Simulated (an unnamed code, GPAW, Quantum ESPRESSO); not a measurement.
# Bands by layer and vacuum level of monolayer Ta2CS2, part 8 of 8

Aim: the bands that angle-resolved photoemission would see on monolayer Ta2CS2, and the vacuum level. Spin–orbit coupling is left out of the bands unless a step names it.

unnamed code, Quantum ESPRESSO 7.5 and GPAW 26.7.0; DFT, LDA, plane-wave PAW, default files, scalar-relativistic (the session's first sound run).

So far, work function, upper face (eV): step 3 (relaxation, LDA) 5.54; step 4 (bands by layer, LDA) 5.54; step 6 (Quantum ESPRESSO: planar potential) 5.54; step 9 (the same cell in GPAW, LDA, GPAW) 5.55.

## (10) GPAW with atomic orbitals

This step: DFT, LDA, PAW datasets of GPAW, numerical atomic orbitals (LCAO), scalar-relativistic (GPAW 26.7.0).

An atomic-orbital basis pays off in large cells; this run shows what it costs in accuracy.

run.py reads:

```python
import json
import numpy as np
from ase import Atoms
from ase.parallel import paropen
from gpaw import GPAW, PW, FermiDirac, Mixer, MixerDif, setup_paths

atoms = Atoms(['S', 'Ta', 'C', 'Ta', 'S'],
              cell=[[3.196971, -0.0, -0.0], [-1.598486, 2.768658, -0.0], [-0.0, -0.0, 20.574469]],
              scaled_positions=[[0.666667, 0.333333, 0.635633], [0.333333, 0.666667, 0.556961], [0.0, -0.0, 0.5], [0.666667, 0.333333, 0.443039], [0.333333, 0.666667, 0.364367]],
              pbc=(True, True, True))
params = dict(mode='lcao',
              xc='LDA',
              kpts={'size': (12, 12, 1), 'gamma': True},
              occupations=FermiDirac(0.05),
              nbands=-8,
              maxiter=200,
              txt='gs.txt',
              basis='dzp',
              h=0.2,
              mixer=Mixer(0.05, 8, 80))
atoms.calc = calc = GPAW(**params)
atoms.get_potential_energy()
ef = calc.get_fermi_level()
nk, ns = len(calc.get_ibz_k_points()), calc.get_number_of_spins()
out = dict(free=atoms.get_potential_energy(force_consistent=True), ef=ef, nel=calc.get_number_of_electrons(), cell=atoms.cell[:], frac=atoms.get_scaled_positions(wrap=False),
           eig=[[calc.get_eigenvalues(k, s) for k in range(nk)] for s in range(ns)], forces=atoms.get_forces(apply_constraint=False))
out['v'] = calc.get_electrostatic_potential().mean(axis=(0, 1))
out['site_potential'] = calc.get_atomic_electrostatic_potentials()
dos = calc.dos(shift_fermi_level=False)
e = ef + np.arange(-30, 12, 0.05)
out['e'], out['dos'] = e - ef, dos.raw_dos(e, width=0.15)
kpts = [[0.333333, 0.333333, 0.0], [0.316667, 0.316667, 0.0], [0.3, 0.3, 0.0], [0.283333, 0.283333, 0.0], ..., [0.35, 0.3, 0.0]]  # list cut here
bands = calc.fixed_density(kpts=kpts, symmetry='off', txt='bands.txt')
out['band_e'] = [[bands.get_eigenvalues(k, s) for k in range(len(kpts))] for s in range(ns)]
bands.write('bands.gpw', mode='all')
with paropen('out.json', 'w') as f:
    json.dump(out, f, default=lambda a: a.tolist())
```

Started as:

```sh
$ OMP_NUM_THREADS=1 mpirun -n 4 gpaw python run.py > run.log
```

Numbers of over 12 decimals in the logs are rounded to 6 here.

What it wrote:

```text
__  _  _
 | _ |_)|_||  |
 |__||  | ||/\| - 26.7.0

units:  Angstrom and eV
cores:  4
OpenMP: True

Versions:

Paths:

Git-hashes:

OMP_NUM_THREADS: 1

Environment variables:
  GPAW_CPUPY:          False
  GPAW_DEBUG:          False
  GPAW_MPI_BACKEND:    cgpaw
  GPAW_MPI_OPTIONS:    None
  GPAW_NO_C_EXTENSION: False
  GPAW_NO_GPU_MPI:     False
  GPAW_TRACE:          False
  GPAW_USE_GPUS:       False

Input parameters:
  mode=LCAO(),
  basis={'default': 'dzp'},
  h=0.2,
  kpts=MonkhorstPack(size=(12, 12, 1), gamma=True),
  maxiter=200,
  mixer=Pulay(name='pulay', nmaxold=8, beta=0.05, weight=80, sigma=0.015, g_ss=None),
  nbands=-8,
  occupations=Occupations(name='fermi-dirac', width=0.05, fixmagmom=False),
  xc=XC(name='LDA')

            S
         Ta

       C    Ta

         S

Atoms  # Å, Bohr magnetons
|   | symbol |         x |        y |         z |    initial magnetic moments |
|---|--------|-----------|----------|-----------|-----------------------------|
| 0 |      S |  1.598487 | 0.922885 | 13.077811 | ( 0.0000,  0.0000,  0.0000) |
| 1 |     Ta | -0.000002 | 1.845773 | 11.459177 | ( 0.0000,  0.0000,  0.0000) |
| 2 |      C |  0.000000 | 0.000000 | 10.287235 | ( 0.0000,  0.0000,  0.0000) |
| 3 |     Ta |  1.598487 | 0.922885 |  9.115292 | ( 0.0000,  0.0000,  0.0000) |
| 4 |      S | -0.000002 | 1.845773 |  7.496658 | ( 0.0000,  0.0000,  0.0000) |

Unit cell  # Å
| periodic |         x |         y |         z |   lengths |     angles |
|----------|-----------|-----------|-----------|-----------|------------|
|      yes |  3.196971 | -0.000000 | -0.000000 |  3.196971 |  90.000000 |
|      yes | -1.598486 |  2.768658 | -0.000000 |  3.196971 |  90.000000 |
|      yes | -0.000000 | -0.000000 | 20.574469 | 20.574469 | 120.000009 |

Number of symmetries: 2
Symmetry operations  # r_c * U_cc + t_c -> r_c
|   | kind |            matrix            |
|---|------|------------------------------|
| 0 |  E   |  1, 0, 0,  0, 1, 0,  0, 0, 1 |
| 1 |  i   | -1, 0, 0,  0,-1, 0,  0, 0,-1 |

BZ-sampling:
  Number of BZ points: 144
  Number of IBZ points: 74

  Monkhorst-Pack size: [12, 12, 1]
  Monkhorst-Pack shift: [0.041667, 0.041667, 0.0]

K-points  # in reciprocal-cell coordinates
|     |                                coordinates |     weight |
|-----|--------------------------------------------|------------|
|   0 | ( -0.00000000,  -0.00000000,   0.00000000) | 0.00694444 |
|   1 | ( -0.00000000,   0.08333333,   0.00000000) | 0.01388889 |
|   2 | ( -0.00000000,   0.16666667,   0.00000000) | 0.01388889 |
|   3 | ( -0.00000000,   0.25000000,   0.00000000) | 0.01388889 |
|   4 | ( -0.00000000,   0.33333333,   0.00000000) | 0.01388889 |
|   5 | ( -0.00000000,   0.41666667,   0.00000000) | 0.01388889 |
|   6 | ( -0.00000000,   0.50000000,   0.00000000) | 0.00694444 |
|   7 | (  0.08333333,  -0.41666667,   0.00000000) | 0.01388889 |
|   8 | (  0.08333333,  -0.33333333,   0.00000000) | 0.01388889 |
|   9 | (  0.08333333,  -0.25000000,   0.00000000) | 0.01388889 |
| ... |                                            |            |
[...]
basis functions: 97
Spin-components: 1 (collinear spins)
Bands:           29
Projectors:      27
Spin-degeneracy: 2
Datatype:        <class 'complex'>

  Storage: CPU
  Wave functions: 3_330_592 bytes (832_648 per core)

Parallelization:
  kpt:    4
  domain: 1
  band:   1

Density:
  Valence electrons: 42.0
  Components: 1
  Grid points: [ 12  12 104]
  Charge: 0.0  # |e|

Potential:
  Grid points: [ 12  12 104]

species:
  S:
    name:    Sulfur
    Z:       16.0
    valence: 6
    core:    10
    charge:  0.0  # [|e|]
    file:    S.LDA.gz
    compensation charges:
      type: gauss
      rc: 0.24  # [Å]
      lmax: 2
    cutoffs:
      filter: 1.77  # [Å]
      core: 1.66  # [Å]
    projectors
    | kind |    occ | energy [eV] | rcut [Å] |
    |------|--------|-------------|----------|
    |   3s |  2.000 |     -17.278 |    0.974 |
    |   3p |  4.000 |      -7.106 |    0.979 |
    |    s |        |       9.933 |    0.974 |
    |    p |        |      20.105 |    0.979 |
    |    d |        |       0.000 |    0.900 |

    LCAO basis set for S:
      Name: dzp
      File: S.dzp.basis.gz
      Number of radial functions: 5
      Number of spherical harmonics: 13
        l=0, rc=5.5156 Bohr: 3s-sz confined orbital
        l=1, rc=6.9375 Bohr: 3p-sz confined orbital
        l=0, rc=3.0469 Bohr: 3s-dz split-valence wave
        l=1, rc=3.9375 Bohr: 3p-dz split-valence wave
        l=2, rc=6.9375 Bohr: d-type Gaussian polarization
      Number of RI-basis functions 0

  Ta:
    name:    Tantalum
    Z:       73.0
    valence: 13
    core:    60
    charge:  0.0  # [|e|]
    file:    Ta.LDA.gz
    compensation charges:
      type: gauss
      rc: 0.42  # [Å]
      lmax: 2
    cutoffs:
      filter: 2.36  # [Å]
      core: 3.45  # [Å]
    projectors
    | kind |    occ | energy [eV] | rcut [Å] |
    |------|--------|-------------|----------|
    |   5s |  2.000 |     -72.979 |    1.365 |
    |   6s |  2.000 |      -5.599 |    1.365 |
    |   5p |  6.000 |     -39.590 |    1.349 |
    |   6p |  0.000 |      -1.483 |    1.349 |
    |   5d |  3.000 |      -3.794 |    1.307 |
[...]
Name: dzp
      File: S.dzp.basis.gz
      Number of radial functions: 5
      Number of spherical harmonics: 13
        l=0, rc=5.5156 Bohr: 3s-sz confined orbital
        l=1, rc=6.9375 Bohr: 3p-sz confined orbital
        l=0, rc=3.0469 Bohr: 3s-dz split-valence wave
        l=1, rc=3.9375 Bohr: 3p-dz split-valence wave
        l=2, rc=6.9375 Bohr: d-type Gaussian polarization
      Number of RI-basis functions 0

  Ta:
    name:    Tantalum
    Z:       73.0
    valence: 13
    core:    60
    charge:  0.0  # [|e|]
    file:    Ta.LDA.gz
    compensation charges:
      type: gauss
      rc: 0.42  # [Å]
      lmax: 2
    cutoffs:
      filter: 2.36  # [Å]
      core: 3.45  # [Å]
    projectors
    | kind |    occ | energy [eV] | rcut [Å] |
    |------|--------|-------------|----------|
    |   5s |  2.000 |     -72.979 |    1.365 |
    |   6s |  2.000 |      -5.599 |    1.365 |
    |   5p |  6.000 |     -39.590 |    1.349 |
    |   6p |  0.000 |      -1.483 |    1.349 |
    |   5d |  3.000 |      -3.794 |    1.307 |
    |    d |        |      23.417 |    1.307 |

    LCAO basis set for Ta:
      Name: dzp
      File: Ta.dzp.basis.gz
      Number of radial functions: 11
      Number of spherical harmonics: 29
        l=0, rc=3.4531 Bohr: 5s-sz confined orbital
        l=0, rc=9.2500 Bohr: 6s-sz confined orbital
        l=1, rc=4.1562 Bohr: 5p-sz confined orbital
        l=1, rc=13.0938 Bohr: 6p-sz confined orbital
        l=2, rc=7.7188 Bohr: 5d-sz confined orbital
        l=0, rc=2.2031 Bohr: 5s-dz split-valence wave
        l=0, rc=5.5781 Bohr: 6s-dz split-valence wave
        l=1, rc=2.6094 Bohr: 5p-dz split-valence wave
        l=1, rc=8.1250 Bohr: 6p-dz split-valence wave
        l=2, rc=4.5156 Bohr: 5d-dz split-valence wave
        l=1, rc=9.2500 Bohr: p-type Gaussian polarization
      Number of RI-basis functions 0

  C:
    name:    Carbon
    Z:       6.0
    valence: 4
    core:    2
    charge:  0.0  # [|e|]
    file:    C.LDA.gz
    compensation charges:
      type: gauss
      rc: 0.20  # [Å]
      lmax: 2
    cutoffs:
      filter: 1.14  # [Å]
      core: 1.14  # [Å]
    projectors
    | kind |    occ | energy [eV] | rcut [Å] |
    |------|--------|-------------|----------|
    |   2s |  2.000 |     -13.639 |    0.635 |
    |   2p |  2.000 |      -5.414 |    0.635 |
    |    s |        |      13.573 |    0.635 |
    |    p |        |      21.797 |    0.635 |
    |    d |        |       0.000 |    0.635 |

    LCAO basis set for C:
      Name: dzp
      File: C.dzp.basis.gz
      Number of radial functions: 5
      Number of spherical harmonics: 13
        l=0, rc=5.5469 Bohr: 2s-sz confined orbital
        l=1, rc=6.6719 Bohr: 2p-sz confined orbital
        l=0, rc=3.0312 Bohr: 2s-dz split-valence wave
        l=1, rc=3.7500 Bohr: 2p-dz split-valence wave
        l=2, rc=6.6719 Bohr: d-type Gaussian polarization
      Number of RI-basis functions 0

Reference energy: -870512.609588  # eV

eigensolver:
  <gpaw.new.lcao.eigensolver.LCAOEigensolver object at 0x5dadac5e4200>
density mixing:
  Pulay-Mixer
  Linear mixing parameters: 0.05
  Old densities: 8
  Fourier metric: weight=80, sigma=0.015

occupation numbers:
  Fermi-Dirac:
    width: 0.0500  # eV

FastPoissonSolver using
    Stencil: 8*3+1=25 point O(h^6) finite-difference Laplacian
    FFT axes: [np.int64(0), np.int64(1), np.int64(2)]
    FST axes: []

xc functional:
  name: None
interpolation: tri-quintic # 5. degree polynomial

convergence criteria:
- Maximum [total energy] change in last 3 cyles: 0.0005 eV / valence electron
- Maximum integral of absolute [dens]ity change: 0.0001 electrons / valence electron
- Maximum integral of absolute [eigenst]ate change: 4e-08 eV^2 / valence electron
maximum number of iterations: 200

SCF iterations
|iter     |      energy | eigst |  dens |
|---------|-------------|-------|-------|
|iter:   1|  -46.616871 |      c|       |
|iter:   2|  -45.713771 |      c| -1.12 |
|iter:   3|  -44.851640 |      c| -1.19 |
|iter:   4|  -44.559770 |      c| -1.34 |
|iter:   5|  -44.563299 |      c| -1.62 |
|iter:   6|  -44.528188 |      c| -1.61 |
|iter:   7|  -44.527020 |      c| -2.25 |
|iter:   8|  -44.526299c|      c| -2.25 |
|iter:   9|  -44.526670c|      c| -2.88 |
|iter:  10|  -44.526258c|      c| -2.78 |
|iter:  11|  -44.526248c|      c| -3.71 |
|iter:  12|  -44.526249c|      c| -3.88 |
|iter:  13|  -44.526248c|      c| -4.48c|

Converged in 13 steps
Energy contributions relative to reference atoms: (reference = -870512.609588)

Energy contributions:
  Kinetic:          61.735919
  Coulomb:         -61.318687
  Zero:              0.710259
  External:          0.000000
  Xc:              -45.646245
  Entropy:          -0.014987
  Spinorbit:         0.000000
  ----------------------------
  Free energy:     -44.533742
  Extrapolated:    -44.526248

dipole moment: (-3.175463, -5.500065, -0.000000)  # |e|*Ang

Fermi level: 0.859
Eigenvalues  # (at kpt = [-0.000, -0.000, 0.000])
| band index |      eig [eV] | occ [0-2] |
|------------|---------------|-----------|
|          0 |       -67.452 |     2.000 |
|        ... |               |           |
|         15 |        -1.404 |     2.000 |
|         16 |        -1.363 |     2.000 |
|         17 |        -1.363 |     2.000 |
|         18 |         0.059 |     2.000 |
|         19 |         0.059 |     2.000 |
|         20 |         0.567 |     1.994 |
|         21 |         0.818 |     1.384 |
|         22 |         0.820 |     1.369 |
|         23 |         2.768 |     0.000 |
|         24 |         2.769 |     0.000 |
|         25 |         3.296 |     0.000 |
|         26 |         4.151 |     0.000 |
|         27 |         4.153 |     0.000 |
|         28 |         5.970 |     0.000 |

No gap
No difference between direct/indirect transitions

Forces  # eV/Ang
|        x |        y |        z |
|----------|----------|----------|
| -0.00035 |  0.00020 |  0.50647 |  # S    0
|  0.00029 | -0.00016 |  0.03202 |  # Ta   1
|  0.00000 |  0.00000 |  0.00000 |  # C    2
| -0.00029 |  0.00016 | -0.03202 |  # Ta   3
|  0.00035 | -0.00020 | -0.50647 |  # S    4

```

Numbers from this step:

| Quantity | Value |
| --- | --- |
| free energy | -44.53 eV |
| Fermi energy | 0.8589 eV |
| work function, upper face | 5.569 eV |
| work function, lower face | 5.569 eV |
| DOS at the Fermi level | 1.752 states/eV/cell |

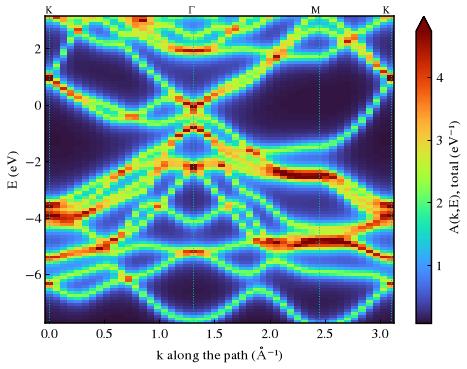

A(k,E), total over k along the path and E. Zero: Fermi level.

Peaks of A(k,E) at the labelled points: for each region the eleven nearest the zero at most, each over 6 % of that point's highest, and the highest may be left out; weight and spread sum the levels within three half widths or 0.3 eV, so near peaks share levels. Peaks of the spectral function, the first 40 of 63 rows:

| point | weight on | E (eV) | A (1/eV) | weight near the peak | rms spread of levels (eV) |
| --- | --- | --- | --- | --- | --- |
| K | total | -6.36 | 4.392 | 2 | 0 |
| K | total | -5.42 | 4.308 | 2 | 0.028 |
| K | total | -3.94 | 5.343 | 5 | 0.254 |
| K | total | -3.58 | 5.009 | 4 | 0.185 |
| K | total | 0.94 | 6.362 | 3 | 0.012 |
| K | top | -6.36 | 0.721 | 0.31 | 0 |
| K | top | -5.42 | 1.928 | 0.916 | 0.028 |
| K | top | -3.94 | 2.089 | 1.908 | 0.23 |
| K | top | -3.58 | 2.212 | 1.715 | 0.185 |
| K | top | 0.94 | 1.868 | 0.879 | 0.012 |
| K | middle | -6.36 | 2.95 | 1.381 | 0 |
| K | middle | -5.42 | 0.452 | 0.168 | 0.027 |
| K | middle | -4.22 | 1.513 | 1.003 | 0.145 |
| K | middle | -3.96 | 1.175 | 1.184 | 0.239 |
| K | middle | -3.6 | 0.587 | 0.57 | 0.172 |
| K | middle | 0.94 | 2.625 | 1.241 | 0.01 |
| Γ | total | -7.64 | 2.152 | 1 | 0 |
| Γ | total | -5.2 | 4.32 | 2 | 0.001 |
| Γ | total | -4.16 | 2.27 | 1 | 0 |
| Γ | total | -2.24 | 6.37 | 3 | 0.019 |
| Γ | total | -0.8 | 4.675 | 2 | 0 |
| Γ | total | -0.06 | 5.038 | 3 | 0.119 |
| Γ | total | 1.92 | 4.495 | 2 | 0 |
| Γ | total | 2.44 | 2.603 | 1 | 0 |
| Γ | top | -7.64 | 0.631 | 0.294 | 0 |
| Γ | top | -5.2 | 0.706 | 0.318 | 0.001 |
| Γ | top | -4.16 | 0.967 | 0.438 | 0 |
| Γ | top | -2.24 | 2.66 | 1.258 | 0.019 |
| Γ | top | -0.8 | 1.226 | 0.502 | 0 |
| Γ | top | -0.04 | 2.03 | 1.158 | 0.112 |
| Γ | top | 1.92 | 1.462 | 0.655 | 0 |
| Γ | top | 2.44 | 0.666 | 0.236 | 0 |
| Γ | middle | -7.64 | 0.89 | 0.413 | 0 |
| Γ | middle | -5.2 | 2.909 | 1.365 | 0.001 |
| Γ | middle | -4.16 | 0.337 | 0.124 | 0 |
| Γ | middle | -2.24 | 1.051 | 0.483 | 0.02 |
| Γ | middle | -0.8 | 2.223 | 0.995 | 0 |
| Γ | middle | -0.28 | 1.149 | 0.685 | 0.126 |
| Γ | middle | -0.08 | 0.996 | 0.685 | 0.126 |
| Γ | middle | 1.92 | 1.572 | 0.69 | 0 |

The planar mean, electrostatic potential oscillates, so the rows of the table below give means over windows of 1.68 Å about each position, cut where the curve ends. Its maxima inside the range that stand out by 2 % of the span (Å: eV): 8.2: -6.05, 9.9: -9.99, 10.7: -9.99, 12.4: -6.05. Its minima: 7.5: -18.6, 9.1: -23.1, 10.3: -13.2, 11.5: -23.1, 13.1: -18.6.

From the Fermi level. The planar mean, electrostatic potential by z; means over each step:

```csv
z (Å),"planar mean, electrostatic potential (eV)"
0.84,5.57
2.52,5.57
4.20,5.57
5.88,4.78
7.56,-9.50
9.24,-15.7
10.92,-15.7
12.60,-11.9
14.28,2.70
15.96,5.56
17.64,5.57
19.32,5.57
```

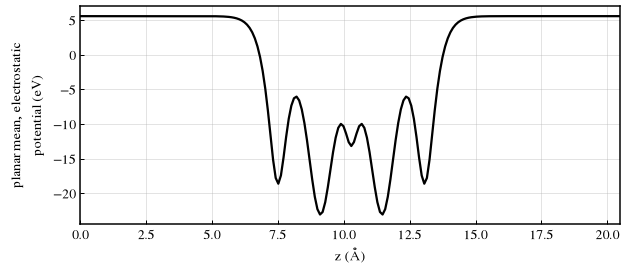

Planar mean, electrostatic potential against z.

The DOS has structure finer than the step of the table below, so its rows give means over 1 eV, whole bins alone (the curve runs from -16.1 to 2.95 eV). Peaks (eV: height): -12.9: 3.67, -11.9: 3.44, -6.0: 4.03, -5.0: 7.62, -2.5: 5.17, 2.0: 4.83, 2.9: 5.17.

DOS against E, zero at the Fermi level; means over each step:

```
E (eV)  DOS (states/eV/cell)
   -15                 0.145
   -14                 0.927
   -13                  2.72
   -12                  1.80
   -11                 0.404
   -10                     0
    -9                     0
    -8                 0.320
    -7                  1.40
    -6                  2.20
    -5                  4.75
    -4                  3.13
    -3                  3.61
    -2                  2.61
    -1                  1.59
     0                  1.13
     1                  1.22
     2                  2.98
```

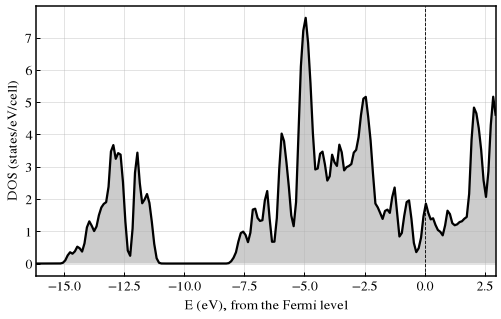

DOS against E.

Levels are drawn here with a half width of 0.15 eV, so heights of A(k,E) don't compare between steps with other widths.

## (11) Cross-check between programs

Each program ran the same cell and functional with its own potentials and basis. Levels are from each run's zero of energy. The LCAO run uses a double-zeta polarised basis, which isn't converged: its levels can miss those of plane waves by tenths of an eV or more, filled ones included.

```
                      quantity  unnamed    QE   GPAW  GPAW LCAO
work function, upper face (eV)    5.54   5.54   5.55       5.57
               level at K (eV)   -3.90  -3.90  -3.88      -3.94
               level at K (eV)   -3.53  -3.54  -3.52      -3.57
               level at K (eV)    0.90   0.90   0.89       0.93
               level at K (eV)    0.95   0.95   0.95       0.95
               level at Γ (eV)   -0.74  -0.74  -0.74      -0.80
               level at Γ (eV)   -0.27  -0.26  -0.26      -0.29
               level at Γ (eV)   -0.08  -0.09  -0.08      -0.04
               level at Γ (eV)    1.88   1.88   1.87       1.91
               level at M (eV)   -2.51  -2.51  -2.50      -2.54
               level at M (eV)   -2.35  -2.35  -2.34      -2.36
               level at M (eV)   -1.48  -1.48  -1.48      -1.50
               level at M (eV)    1.57   1.57   1.57       1.71
```

## (12) Outcome

| Quantity | Value |
| --- | --- |
| work function | 5.54 eV |

What this shows: The Fermi level of monolayer Ta2CS2 lies 5.54 eV below the vacuum. At 21.2 eV the valence spectrum has its highest listed peaks within 10.8 eV at 0.7 eV (Ta 5d), 2.5 eV (Ta 5d), 3.5 eV (Ta 5d), 4.9 eV (Ta 5d) and 5.8 eV (Ta 5d). At 1486.7 eV the valence spectrum has its highest listed peaks within 13 eV at 2.5 eV (Ta 5d), 3.5 eV (Ta 5d), 4.2 eV (Ta 5d), 4.9 eV (Ta 5d) and 12.8 eV (S 3s). The shell named is the one with most of the intensity, cross sections included, not always the one with most states there. The plane-wave programs agree on the work function, upper face to 0.01 eV. Over the 12 levels in this table, those of QE differ from the unnamed code's by 0.003 eV on average and 0.008 eV at most, matching each to the nearest level within 0.3 eV. Over the 12 levels in this table, those of GPAW differ from the unnamed code's by 0.006 eV on average and 0.013 eV at most, matching each to the nearest level within 0.3 eV. Over the 12 levels in this table, those of GPAW LCAO differ from the unnamed code's by 0.040 eV on average and 0.140 eV at most, matching each to the nearest level within 0.3 eV. The run has no spin polarisation and ends without a clear gap; magnetic or distorted states weren't searched for. The structure comes from a computed Materials Project entry, not from a measurement. Small or evenly spaced maxima in the DOS and spectra can be ripples of the k-mesh. Spin–orbit coupling is left out, which matters for the heavy atoms here.

[Logs are printed without paths, hosts, clocks, repeated set-up lines and the standing remarks that a program may print on its own settings, such as how far it seeks lower states.]

[Hosts, paths, dates, database ids (printed as entryN), source tags and the programs' standing remarks are cut or masked in the printed files.]

[Maps of the electrostatic potential energy from the unnamed code leave out the sawtooth potential of an applied field or a dipole correction, so their vacuum need not be flat; work functions include it.]
